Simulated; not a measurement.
# Te on the F site in CaF₂: how the atoms around it move

Te on the F site in CaF₂, a crystal with space group Fm3̄m: charge state +1, in a supercell of 81 atoms whose total spin moment was set to 2 μB. The atoms were relaxed with PBEsol.

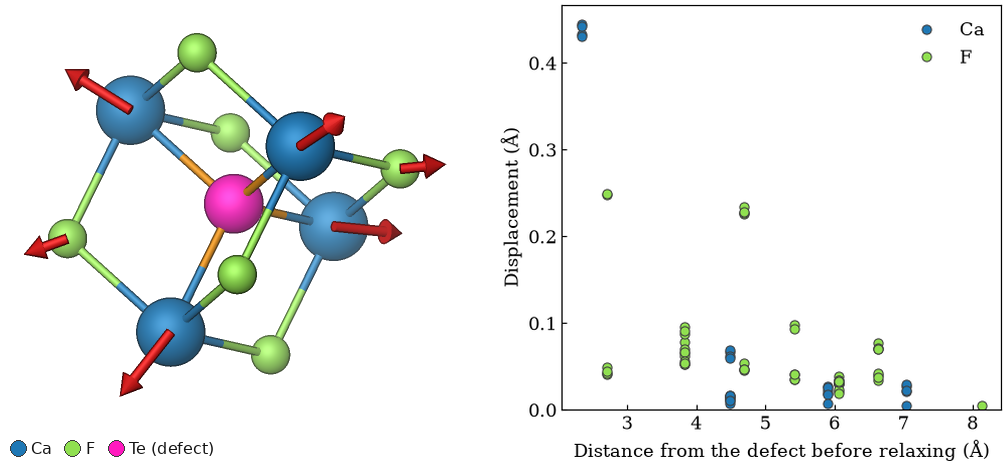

Left: the surroundings of the defect before relaxing, with arrows 3 times as long as the displacements. Right: how far each other atom moves.

The nearest neighbours of the Te atom are four Ca. Their distance from it grows from 2.35 to 2.78 Å on average. Four F from farther out come as near as that, 2.66–2.67 Å away. The largest displacement of another atom is 0.45 Å; beyond 5.7 Å, half the shortest distance between a defect and its periodic image, no atom moves by more than 0.08 Å.

Measured cost: 7.5 min on 4 threads of Arm Neoverse V1, shared host (relaxation of atoms, PBEsol, spin-polarised, Ca27TeF53, 81 atoms, charge +1, k-mesh 1×1×1, cutoff 420 eV).
